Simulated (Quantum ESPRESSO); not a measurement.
# Energy-loss spectra of C at finite momentum, part 2 of 2

What would EELS show for C at finite q?

Quantum ESPRESSO 7.5; DFT, PBE, plane waves with norm-conserving potentials (PseudoDojo), scalar-relativistic, Liouville-Lanczos linear response at finite momentum transfer.

So far. Step 2 (Ground state): There is a gap, 4.18 eV on this mesh (points off the mesh can give less).

## Step 4: Loss function, TDDFT (continued)

|q| = 0.30 Å⁻¹. The momentum lies along (1.00, 0.00, 0.00); sum at mesh points, not converged in k. Loss function −Im 1/ε(q,E), q = 0.30 Å⁻¹ against energy loss; read off at these points:

```
energy loss (eV)  loss function −Im 1/ε(q,E), q = 0.30 Å⁻¹
               0                                         0
               5                                   0.00451
              10                                    0.0534
              15                                     0.158
              20                                     0.457
              25                                      1.08
              30                                      1.57
              35                                      2.44
              40                                      1.02
```

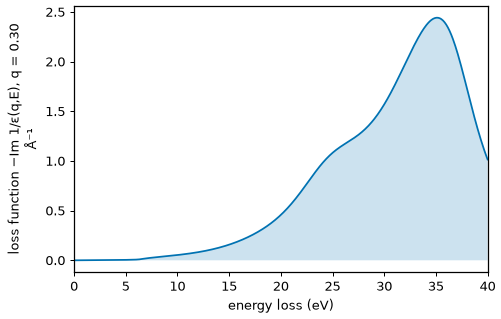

Loss function −Im 1/ε(q,E), q = 0.30 Å⁻¹ against energy loss.

The loss function −Im 1/ε(q,E), q = 0.30 Å⁻¹ has its highest peak at 35.1 eV.

## Step 5: Loss function, RPA

The input, eels.in:

```
&lr_input
  prefix = 'x'
  outdir = './tmp'
  restart = .false.
/
&lr_control
  calculator = 'lanczos'
  itermax = 300
  q1 = 0.12042
  q2 = 0.0
  q3 = 0.0
  approximation = 'RPA_with_CLFE'
  pseudo_hermitian = .true.
/
```

The input, spectrum.in:

```
&lr_input
  prefix = 'x'
  outdir = './tmp'
  eels = .true.
  itermax0 = 300
  itermax = 20000
  extrapolation = 'osc'
  epsil = 0.02205
  units = 1
  start = 0.0
  end = 40
  increment = 0.08
/
```

Run with:

```console
$ mpirun -n 4 turbo_eels.x -nk 4 -in eels.in
$ turbo_spectrum.x -in spectrum.in
```

Log:

```text
[banner, memory and clock lines left out]

     IMPORTANT: XC functional enforced from input :
     Exchange-correlation= PBE
                           (   1   4   3   4   0   0   0)
     Any further DFT definition will be discarded

     G-vector sticks info

     I. Timrov, N. Vast, R. Gebauer, and S. Baroni,
     Electron energy loss and inelastic x-ray scattering cross sections
     from time-dependent density-functional perturbation theory
     Phys. Rev. B 88, 064301 (2013); ibid. 91, 139901 (2015).

     I. Timrov, N. Vast, R. Gebauer, and S. Baroni,
[...]
Lanczos iteration:    299
     alpha(00000299)=  0.000000
     beta (00000299)= 34.774376
     gamma(00000299)= 34.774376
     z1=       1  0.000000000000000E+00  0.000000000000000E+00

     Lanczos iteration:    300
     alpha(00000300)=  0.000000
     beta (00000300)= 35.163984
     gamma(00000300)= 35.163984
     z1=       1 -0.939620829898173E-03  0.887554915163202E-15
     End of Lanczos iterations

     Finished linear response calculation...

                                        0.00s GPU  (     150 calls)
                                        0.00s GPU  (    8700 calls)

     US routines

     EELS routines
                                        0.00s GPU  (     150 calls)
```

The job ended after 41 s (4 MPI ranks of Arm Neoverse V2, shared host; peak memory 0.08 GiB).

Numbers from this step:

| Quantity | Value |
| --- | --- |
| f-sum rule violated by | 37.26 % |

|q| = 0.30 Å⁻¹. The momentum lies along (1.00, 0.00, 0.00); sum at mesh points, not converged in k. Loss function −Im 1/ε(q,E), q = 0.30 Å⁻¹ against energy loss; read off at these points:

```
energy loss (eV)  loss function −Im 1/ε(q,E), q = 0.30 Å⁻¹
             0.0                                         0
             2.0                                   0.00143
             4.0                                   0.00319
             6.0                                   0.00716
             8.0                                    0.0332
            10.0                                    0.0546
            12.0                                    0.0840
            14.0                                     0.132
            16.0                                     0.208
            18.0                                     0.311
            20.0                                     0.446
            22.0                                     0.644
            24.0                                     0.907
            26.0                                      1.14
            28.0                                      1.31
            30.0                                      1.56
            32.0                                      1.89
            34.0                                      2.18
            35.4                                      2.26
            36.0                                      2.23
            38.0                                      1.80
            40.0                                      1.12
```

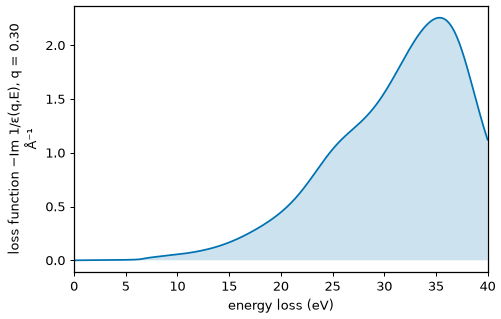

Loss function −Im 1/ε(q,E), q = 0.30 Å⁻¹, plotted against energy loss.

The loss function −Im 1/ε(q,E), q = 0.30 Å⁻¹ has its highest peak at 35.4 eV.

## Step 6: Summary of results

| Item | Value |
| --- | --- |
| centre of weight of the strongest loss peak in the window (loss function, TDDFT, q = 0.30 per Å) | 34.2 eV |

**Reading.** At q = 0.30 Å⁻¹ the loss function has distinct maxima near 35.1 eV. Heights and fine structure depend on the k-mesh and the broadening typed, and on the length of the Lanczos chain. The window ends at 40 eV, and stronger loss can lie above it. Excitons are missing, and the PBE gap shifts the onset of loss.

[Machine, clock, banner and «Message from routine» lines are left out of the logs.]

[Logs are printed without paths, hosts, clocks, repeated set-up lines and the standing remarks that a program may print on its own settings, such as how far it seeks lower states.]

[Hosts, paths, dates, database ids (printed as entryN), source tags and the programs' standing remarks are cut or masked in the printed files.]
